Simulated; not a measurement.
Single-point calculation, with input and output: AlRu

AlRu (slab, 16 atoms in the cell), computed with DFT PBE, scalar-relativistic, plane waves, PAW, no spin polarisation.

The structure derives from an entry of the Crystallography Open Database. It belongs to a series of runs on one base structure; here: the slab alone at its places under the adsorbate. Figures and captions count atoms from 1; the log counts them from 0 in places.

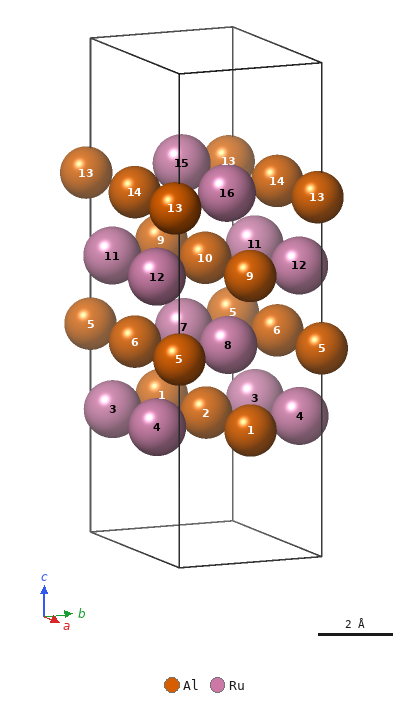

Figure 1. The input geometry (spheres-only view of the cell of the calculation, with the vacuum cut short, seen slightly off an axis; atoms are numbered from 1 in the order of the input). An atom can appear more than once, as a periodic image.

### Input
```yaml
crystal:
  lattice:
    - [5.9832, 0.0, 0.0]
    - [0.0, 4.23076129, 0.0]
    - [0.0, 0.0, 25.166141805]
  atoms:
    - { symbol: Al, position: [0.0, 0.5, 0.3377553884] }
    - { symbol: Al, position: [0.5, 0.5, 0.3377553884] }
    - { symbol: Ru, position: [0.25, 0.0, 0.3377553884] }
    - { symbol: Ru, position: [0.75, 0.0, 0.3377553884] }
    - { symbol: Al, position: [0.0, 0.0, 0.4218119966] }
    - { symbol: Al, position: [0.5, 0.0, 0.4218119966] }
    - { symbol: Ru, position: [0.25, 0.5, 0.4218119966] }
    - { symbol: Ru, position: [0.75, 0.5, 0.4218119966] }
    - { symbol: Al, position: [0.0037594311, 0.4960432341, 0.5075574379] }
    - { symbol: Al, position: [0.4962405689, 0.4960432341, 0.5075574379] }
    - { symbol: Ru, position: [0.25, -0.0033479789, 0.5064974878] }
    - { symbol: Ru, position: [0.75, -0.0019810445, 0.5029241113] }
    - { symbol: Al, position: [-0.0233179482, -0.0153351461, 0.5869851861] }
    - { symbol: Al, position: [0.5233179482, -0.0153351461, 0.5869851861] }
    - { symbol: Ru, position: [0.25, 0.4843135138, 0.6018552065] }
    - { symbol: Ru, position: [0.75, 0.4898191767, 0.5889422784] }
basis:
  ecutwfc: 420.0
  fft_grid_basis: typed
kpoints:
  mp_grid: { grid: [5, 6, 1] }
hamiltonian:
  xc: pbe
  pseudopotentials: { kind: paw }
scf:
  occupations: { method: gaussian, width: 0.1 }
output:
  forces: true
  eigenvalues: true
  write_density: true
  volumetric_format: npy
efield:
  axis: 3
  dipole_correction: true
  ramp_width: 0.04
```

Run as:
```bash
dft run input.yaml --threads 4 --pin off --max-ram 8847MiB --backend cpu --events-out ev --progress --plain --runs-dir out
```

### The program's output
```
Engine: dft, aarch64-unknown-linux-gnu
Pseudopotentials: kind: paw
Pseudopotential: Al, paw, valence charge 3, recommended cutoff 420 eV (normal), Al.paw
Pseudopotential: Ru, paw, valence charge 16, recommended cutoff 420 eV (normal), Ru.paw
Functional definition: PBE
  parameter kappa = 0.804
  parameter beta = 0.06672455060314922
  exchange = pbe_x(kappa = kappa, mu = beta*pi^2/3)
  correlation = pbe_c(beta = beta)
Crystal: 16 atoms, lattice volume = 637.043 Å³
Basis set: ecut = 420 eV, 12425 PW (Γ), exchange–correlation on 80×60×360 points (8 copies of the dense FFT grid, shifted against one another)
Bands: 92, of which v1, the nominal top of the filled ones, is band 76 counted from 1 (75 counted from 0)
Symmetry: 2 space group operations
Space group: Pm (ITA 6), of the structure as read, at distance tolerance 8.6e-5 Å
k-points: 12 of 30 (time reversal used)
Non-local potential: Al, projectors of the file, l = 0: 2, l = 1: 2, l = 2: 1
Non-local potential: Ru, projectors of the file, l = 0: 3, l = 1: 2, l = 2: 2, l = 3: 1
PAW form: soft (Blöchl's): semilocal exchange-correlation on the pseudo side does not see the compensation charge
PAW one-centre angular grid: Al, 110 points (default); XC on 64 Gauss nodes
PAW one-centre angular grid: Ru, 590 points (default); XC on 64 Gauss nodes
Initial density: superposition of atomic densities (neutral atoms: chi_scale 0, normalization atom), corrected by the library's trained network
Initial wavefunctions: pseudopotential atomic-orbital guess
Functional: x = pbe(κ = 0.804, μ = 0.2195149727645171), c = pbe(β = 0.06672455060314922)
SCF iter   1: F=—  HF=-51332.307274 eV  |F-HF|=—  |Δ(HF+E_count)|=         —  Δρ=5.77e-3  dr2=5.36e-1  ethr=1.77e-3  p=-0.002 e·Å  D=-4.87e-4 V/Å  ΔV_dip=0.01 eV  dr2_dipole=7.55e-2  V_vac-E_F(+/−)=4.67/4.65 eV  ⟨swp⟩=9.8  Hψ=5413  notcnv=0  defer=10
efield: sawtooth ramp at fractional position 0.9498 (placed from the atoms, in the widest stretch of the axis that holds none; the zero of the levels goes with the place), width 0.0400; the density the first Hamiltonian is built on has a dipole p = -0.002 e·Å; the dipole correction subtracts the counter field D = -4.87e-4 V/Å, which shifts the + side's vacuum level by +0.01 eV against the − side's; the planar-averaged density in the ramp window peaks in size at 3.9e-6 e/Å³
preconditioner: auto → LDOS  [metal: Δε(μ)=0.030 eV  Ē_g=4.901 eV  σ=0.100 eV  W_gap=0.16  n_scr=114 (ndim 8)  ℏωp=13.8 eV  f_vac=0.582  D(μ)=12.76/eV (n_scr^D=78)  β→1.0]
SCF iter   2: F=—  HF=-51332.301936 eV  |F-HF|=—  |Δ(HF+E_count)|=   5.34e-3  Δρ=3.65e-3  dr2=2.16e-1  ethr=3.53e-4  p=-0.012 e·Å  D=-3.47e-3 V/Å  ΔV_dip=0.09 eV  dr2_dipole=5.08e-2  V_vac-E_F(+/−)=4.77/4.68 eV  ⟨swp⟩=2.7  Hψ=1835  notcnv=0  defer=76
SCF iter   3: F=—  HF=-51332.287247 eV  |F-HF|=—  |Δ(HF+E_count)|=   1.47e-2  Δρ=7.12e-4  dr2=4.08e-3  ethr=1.42e-4  p=-0.004 e·Å  D=-1.11e-3 V/Å  ΔV_dip=0.03 eV  dr2_dipole=4.14e-4  V_vac-E_F(+/−)=4.72/4.69 eV  ⟨swp⟩=2.5  Hψ=1499  notcnv=0  defer=76
SCF iter   4: F=—  HF=-51332.287010 eV  |F-HF|=—  |Δ(HF+E_count)|=   2.37e-4  Δρ=2.00e-4  dr2=5.94e-4  ethr=2.68e-6  p=-0.005 e·Å  D=-1.28e-3 V/Å  ΔV_dip=0.03 eV  dr2_dipole=1.81e-6  V_vac-E_F(+/−)=4.73/4.70 eV  ⟨swp⟩=2.9  Hψ=1820  notcnv=0  defer=76
SCF iter   5: F=—  HF=-51332.287012 eV  |F-HF|=—  |Δ(HF+E_count)|=   1.55e-6  Δρ=9.41e-5  dr2=8.76e-5  ethr=3.91e-7  p=-0.004 e·Å  D=-1.13e-3 V/Å  ΔV_dip=0.03 eV  dr2_dipole=2.45e-8  V_vac-E_F(+/−)=4.73/4.70 eV  ⟨swp⟩=2.0  Hψ=1528  notcnv=0  defer=76
SCF iter   6: F=—  HF=-51332.286753 eV  |F-HF|=—  |Δ(HF+E_count)|=   2.59e-4  Δρ=4.15e-5  dr2=1.79e-5  ethr=5.77e-8  p=-0.004 e·Å  D=-1.08e-3 V/Å  ΔV_dip=0.03 eV  dr2_dipole=1.03e-8  V_vac-E_F(+/−)=4.73/4.70 eV  ⟨swp⟩=2.3  Hψ=1688  notcnv=0  defer=48
SCF iter   7: F=—  HF=-51332.286761 eV  |F-HF|=—  |Δ(HF+E_count)|=   7.74e-6  Δρ=1.65e-5  dr2=2.66e-6  ethr=1.18e-8  p=-0.004 e·Å  D=-1.06e-3 V/Å  ΔV_dip=0.03 eV  dr2_dipole=2.19e-8  V_vac-E_F(+/−)=4.73/4.70 eV  ⟨swp⟩=2.1  Hψ=1498  notcnv=0  defer=48
SCF iter   8: F=—  HF=-51332.286763 eV  |F-HF|=—  |Δ(HF+E_count)|=   2.90e-6  Δρ=6.14e-6  dr2=4.22e-7  ethr=1.75e-9  p=-0.004 e·Å  D=-1.05e-3 V/Å  ΔV_dip=0.03 eV  dr2_dipole=5.22e-9  V_vac-E_F(+/−)=4.73/4.70 eV  ⟨swp⟩=2.1  Hψ=1523  notcnv=0  defer=48
SCF iter   9: F=-51332.286764 eV  HF=-51332.286764 eV  |F-HF|=1.54e-7  |Δ(HF+E_count)|=   3.74e-7  Δρ=1.95e-6  dr2=3.45e-8  ethr=6.58e-11  p=-0.004 e·Å  D=-1.05e-3 V/Å  ΔV_dip=0.03 eV  dr2_dipole=1.64e-9  V_vac-E_F(+/−)=4.73/4.70 eV  ⟨swp⟩=18.0  Hψ=5722  notcnv=0
SCF 1 converged in 9 iterations: F = -51332.286764 eV  dr2 = 3.45e-8
  greatest PAW one-centre occupation: 0.999 electrons in one spin orbital (limit 2), on the Ru atom at site 15 (counted from 0), in its partial waves of l = 0
```

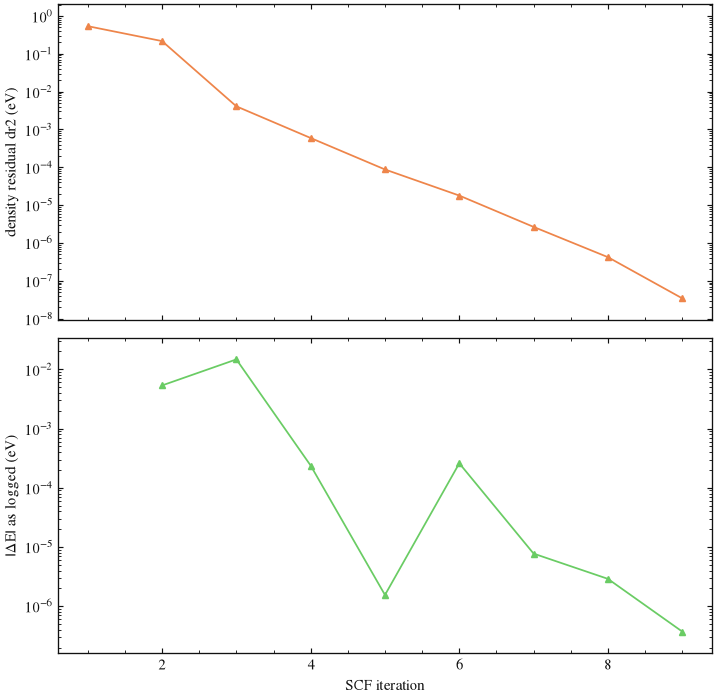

Figure 2. Convergence of the self-consistent field: density residual dr2 and size of the energy change against the SCF iteration. The residual falls at every step.

```
SCF converged after 9 iterations
Free energy (F): -51332.286764 eV
Harris-Foulkes:  -51332.286764 eV  (|F-HF|=1.54e-7)
Internal energy: -51332.219257 eV  (E = F + TS)
E sigma→0 (E₀):  -51332.253011 eV
Entropy (-TS):   -0.067507 eV (-4.219 meV/atom)
Fermi energy:    2.385585 eV
Dipole field:    D = -0.001024 V/Å  (p = -0.003604 e·Å, saw-weighted, corrected)
Work function:   Φ+ = 4.7246 eV   Φ− = 4.6989 eV
Levels:          The Fermi level and band energies are counted from a zero that moves with the ramp; work functions are not
--- Per-component energies (eV) ---
  E_band       = -3025.806079
  E_kinetic    = 4326.346503
  E_local      = -167986.449839  (includes V_loc(G=0)·N_el)
  E_nonlocal   = 2842.515377
  E_hartree    = 80877.923161
  E_xc         = -1844.128612
  E_vxc        = -2147.016176  (∫ρ·V_xc dr)
  E_paw        = -31434.712957  (= ΣΔE_a)
  E_vpaw       = -1817.030535  (= ΣTr[D̂ρ^β])
  E_aug_tail   = -0.001417  (compensation charges beyond the density's cutoff)
  E_efield     = 0.000002  (sawtooth field / dipole correction)
  E_vefield    = -0.019988  (∫n·V_field dr)
  E_ewald      = 61886.288526
  E_smearing   = -0.067507  (= −TS)
  E_closure    = 0.000000  (closes the sum)
  Σ components = -51332.286764   (vs F -51332.286764, Δ=0.00e0)
--- Forces (eV/Å), atoms counted from 1 ---
  atom   1  Al     0.01029168    -0.00002669     0.01648830
  atom   2  Al    -0.01029168    -0.00002669     0.01648830
  atom   3  Ru    -0.00000000    -0.01950875    -0.10054349
  atom   4  Ru    -0.00000000    -0.01055094    -0.10592749
  atom   5  Al     0.22544818    -0.01265263    -0.15972759
  atom   6  Al    -0.22544818    -0.01265263    -0.15972759
  atom   7  Ru     0.00000000    -0.02174902     0.34505913
  atom   8  Ru     0.00000000    -0.01609433     0.25014751
  atom   9  Al     0.13438241    -0.00330346    -0.02242498
  atom  10  Al    -0.13438241    -0.00330346    -0.02242498
  atom  11  Ru     0.00000000    -0.01754972     0.29626403
  atom  12  Ru     0.00000000    -0.07248142     0.11291390
  atom  13  Al     1.36793638     0.14984383     0.55247453
  atom  14  Al    -1.36793638     0.14984383     0.55247453
  atom  15  Ru    -0.00000000     0.07265168    -1.77660056
  atom  16  Ru     0.00000000    -0.18244556     0.20497249
  max |Σ_I F_I| component: 9.39e-5 eV/Å
--- Band table (eV; the first three rows and the last of 12) ---
  k-point 0: bands = ["-69.4987", "-69.4698", "-69.4455", "-69.4161", "-69.3276", "-69.3137", "-69.3075", "-69.2631", "-39.6388", "-39.6093", "-39.6082", "-39.6024", "-39.5426", "-39.5359", "-39.5039", "-39.4962", "-39.4918", "-39.4590", "-39.4557", "-39.4474", "-39.4202", "-39.4004", "-39.3722", "-39.3587", "-39.3382", "-39.3336", "-39.3265", "-39.3136", "-39.3085", "-39.2937", "-39.2608", "-39.1994", "-6.8448", "-5.6359", "-4.0766", "-3.5388", "-3.0971", "-3.0343", "-2.9359", "-2.5811", "-1.9976", "-1.9123", "-1.7759", "-1.2413", "-1.1916", "-1.1551", "-1.0685", "-1.0022", "-0.6828", "-0.4500", "-0.2903", "-0.2777", "-0.0673", "0.1446", "0.4201", "0.4291", "0.4878", "0.7733", "0.8187", "0.9879", "1.2325", "1.3355", "1.4735", "1.5340", "1.6605", "1.7337", "1.7945", "1.7987", "1.9359", "2.0803", "2.1708", "2.2500", "2.3340", "2.4113", "2.4703", "2.4870", "2.5220", "2.7217", "3.0323", "3.2491", "3.4745", "4.5970", "4.7411", "4.7743", "4.7989", "5.1230", "5.9073", "6.0735", "6.1592", "6.4855", "6.7109", "6.8562"]
  k-point 1: bands = ["-69.4978", "-69.4704", "-69.4450", "-69.4165", "-69.3277", "-69.3137", "-69.3076", "-69.2631", "-39.6368", "-39.6194", "-39.6103", "-39.5987", "-39.5474", "-39.5385", "-39.5040", "-39.5034", "-39.4846", "-39.4589", "-39.4557", "-39.4445", "-39.4189", "-39.4014", "-39.3701", "-39.3576", "-39.3371", "-39.3347", "-39.3257", "-39.3129", "-39.3087", "-39.2926", "-39.2609", "-39.1998", "-6.5862", "-5.3900", "-3.8276", "-3.4074", "-3.1882", "-3.1547", "-2.6683", "-2.6578", "-2.1473", "-1.6854", "-1.5964", "-1.4937", "-1.3983", "-1.1380", "-1.0447", "-0.9644", "-0.8425", "-0.4184", "-0.3182", "-0.1654", "0.0327", "0.3093", "0.3980", "0.6047", "0.6251", "0.7291", "0.9426", "0.9689", "1.1340", "1.2358", "1.3022", "1.4089", "1.4615", "1.6813", "1.7009", "1.8048", "1.9331", "2.0306", "2.0707", "2.1473", "2.2537", "2.2709", "2.4845", "2.5603", "2.6169", "2.8118", "2.9123", "3.0436", "3.5627", "4.4387", "4.5396", "4.5840", "4.6018", "4.7778", "5.1302", "5.4478", "6.2021", "6.4334", "6.8202", "6.9557"]
  k-point 2: bands = ["-69.4959", "-69.4719", "-69.4439", "-69.4173", "-69.3278", "-69.3138", "-69.3077", "-69.2631", "-39.6322", "-39.6322", "-39.6131", "-39.6007", "-39.5551", "-39.5451", "-39.5086", "-39.5041", "-39.4789", "-39.4587", "-39.4537", "-39.4414", "-39.4158", "-39.4042", "-39.3678", "-39.3547", "-39.3366", "-39.3321", "-39.3271", "-39.3112", "-39.3091", "-39.2902", "-39.2610", "-39.2006", "-5.8452", "-4.6927", "-3.6165", "-3.3719", "-3.3382", "-3.1533", "-2.7756", "-2.4867", "-2.4136", "-1.9593", "-1.7948", "-1.2756", "-1.1318", "-1.0014", "-0.8889", "-0.7759", "-0.3894", "-0.2583", "-0.1042", "-0.0804", "0.0282", "0.2489", "0.3224", "0.4563", "0.5001", "0.8468", "0.8966", "1.0118", "1.0576", "1.0678", "1.0938", "1.2840", "1.3509", "1.4852", "1.5920", "1.6107", "1.6314", "1.7942", "1.8270", "1.9207", "2.1226", "2.3081", "2.5411", "2.6417", "2.7618", "2.8412", "2.8454", "2.9750", "3.0838", "3.6589", "3.8336", "4.0256", "4.4504", "4.5137", "4.5993", "4.8827", "5.4309", "6.3110", "6.6413", "6.9260"]
  k-point 11: bands = ["-69.4942", "-69.4708", "-69.4452", "-69.4185", "-69.3250", "-69.3130", "-69.3108", "-69.2640", "-39.6358", "-39.6006", "-39.5760", "-39.5590", "-39.5516", "-39.5484", "-39.5087", "-39.4816", "-39.4741", "-39.4612", "-39.4524", "-39.4453", "-39.4386", "-39.4123", "-39.3761", "-39.3646", "-39.3489", "-39.3400", "-39.3351", "-39.3253", "-39.3080", "-39.3041", "-39.2953", "-39.2017", "-4.2715", "-4.2045", "-3.7755", "-3.7570", "-3.3760", "-3.3101", "-3.1570", "-3.1213", "-1.7890", "-1.7382", "-1.3426", "-1.2903", "-0.5368", "-0.4867", "-0.4460", "-0.3923", "-0.1426", "-0.0432", "0.0025", "0.1262", "0.1424", "0.3176", "0.3817", "0.5325", "0.5741", "0.6021", "0.6423", "0.6881", "0.7441", "0.8757", "0.9446", "1.0205", "1.0439", "1.0790", "1.1416", "1.2299", "1.4227", "1.4329", "1.5410", "1.5775", "1.5810", "1.7065", "1.7138", "1.7880", "1.8408", "1.9027", "1.9959", "2.0871", "3.4886", "3.5501", "3.6766", "3.7738", "4.9526", "5.1729", "5.2534", "5.2787", "6.5518", "6.7724", "6.9504", "7.1656"]
```

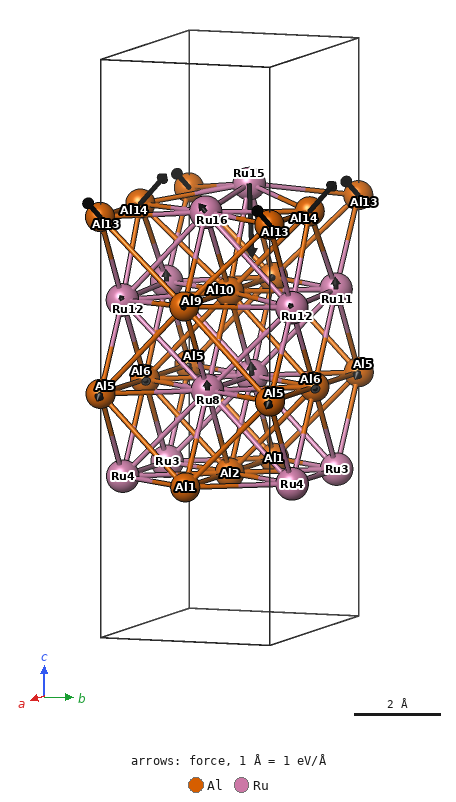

Figure 3. Forces on the atoms as black arrows (ball-and-stick view of the cell of the calculation, with the vacuum cut short, seen slightly off an axis; atoms are numbered from 1 in the order of the input); the smallest are left out. The largest act on Ru15 (1.78 eV/Å); Al13, Al14 (1.48 eV/Å). The geometry is not a stationary point of this energy.

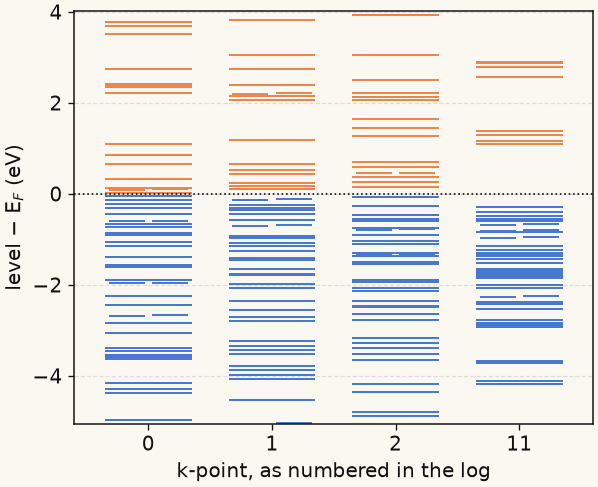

Figure 4. Kohn–Sham levels near the Fermi level (dotted) at the few k-points that the log prints; levels within 0.02 eV of each other stand side by side. The system is metallic on the full mesh.

### Key numbers

| quantity | value |
| --- | --- |
| outcome | converged |
| electrons treated | 152 |
| free energy | −51332.2868 eV |
| work function, top face | 4.72 eV |
| work function, bottom face | 4.70 eV |
| Fermi energy | 2.386 eV |
| gap on the k-point mesh | none (metallic) |
| work function (upper face) | 4.72 eV |
| largest force (length of the vector) | 1.778 eV/Å |
| hardware | 4 threads of Arm Neoverse V2, 24 GiB of memory available, shared host |
| wall time | 18 s (CPU time 69 s) |
| peak memory | 1.5 GiB |
